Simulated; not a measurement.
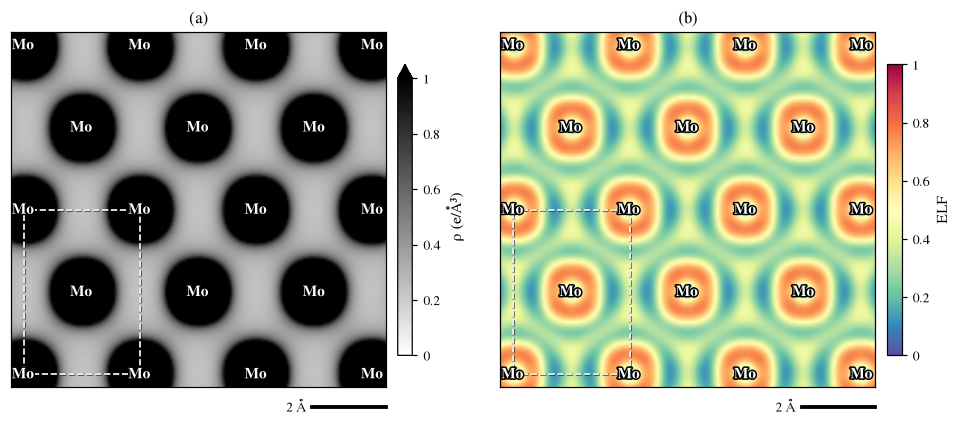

Figure 1: Mo. (a) valence electron density; (b) electron localisation function on the (011) plane of the conventional cell.

Space group Im-3m; a structure from a database of computed crystals, not necessarily the ambient phase.

All numbers below come from Kohn-Sham DFT of a periodic cell, B3LYP, built-in PAW.

The density is the valence pseudo-density of a PAW calculation; it isn't the true density close to the nuclei.

Q: What do the fields say about this system?

A:
- The section cuts through Mo sites.
- Mo–Mo (2.74 Å): the density is about 0.37 e/Å³ at the midpoint; the ELF is about 0.30 at the midpoint.
- Between the atoms the lowest density in this plane is 0.24 e/Å³.
- The features right at Mo lie inside the PAW spheres, where the map follows smoothed inner orbitals and isn't to be read closely.

The B3LYP cell relaxation behind this took 24 s on 2 threads of Intel Xeon at 2.7 GHz, with a peak memory of 0.59 GiB. The host was shared, so the time is rough. The program was a development build.
